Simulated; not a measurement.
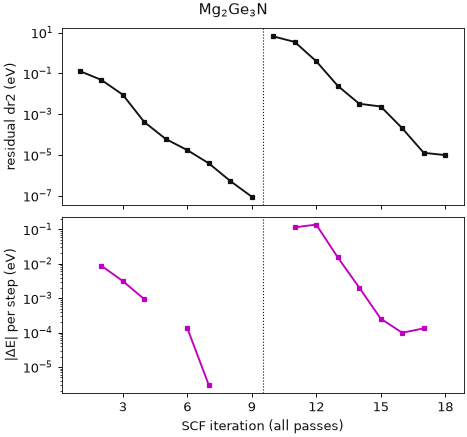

The plot shows the SCF iterations of a calculation: density residual dr2, step-to-step change of the Harris–Foulkes energy. Each stretch between dotted lines is the SCF of one geometry step of a relaxation. Energy differences below 3 × 10⁻⁶ eV aren't drawn. The starting density is a sum of atomic densities corrected by a trained network.

System: Mg$_{2}$Ge$_{3}$N (P1, 12 atoms in the cell).
Method: DFT PBE, scalar-relativistic, plane waves, PAW; cutoff 420 eV, 12×12×1 k-mesh, Gaussian smearing of 0.2 eV.

**Was self-consistency reached?**

It did not finish: the time limit cut it off after 18 iterations in all. There are 2 passes, of 9 and 9 iterations. In pass 2, the residual is still falling at the last step (down to 10⁻⁵).

Run time: the PBE cell relaxation behind this was stopped at its time limit after 4.9 min of wall time on one thread of Intel Xeon at 2.5 GHz (Skylake/Cascade Lake). Shared host; development build.
